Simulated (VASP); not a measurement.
# BPO₄: infrared lines

BPO₄, tetragonal, space group I4̄ (No. 82), with a = 4.385 Å and c = 6.674 Å. Zone-centre modes computed with PBEsol in VASP, at the computed lattice constants. Each line is drawn with a width of 6 cm⁻¹, chosen for the plot; the lines are those of transverse modes, and the longitudinal ones of polar modes lie higher.

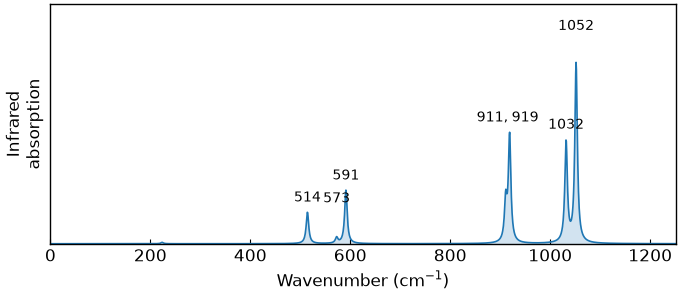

The primitive cell has six atoms, so there are 15 optical modes at the zone centre; they fall on 11 frequencies. In the infrared spectrum the mode at 1051.8 cm⁻¹ is the strongest.

| frequency (cm⁻¹) | modes | infrared (strongest = 100) |
| --- | --- | --- |
| 223.5 | 2 | 0.8 |
| 437.6 | 1 | 0 |
| 455.4 | 1 | 0 |
| 514.3 | 1 | 18 |
| 572.7 | 1 | 3.2 |
| 591.2 | 2 | 30 |
| 911.0 | 1 | 22 |
| 918.8 | 2 | 59 |
| 1031.8 | 1 | 56 |
| 1051.8 | 2 | 100 |
| 1099.4 | 1 | 0 |

The run (VASP, DFPT phonons and dielectric response, PBEsol, BPO4, 6 atoms, k-mesh 8×8×8, cutoff 520 eV) took 13 min on 4 MPI ranks of Intel Xeon Platinum 8488C (Sapphire Rapids), shared host.
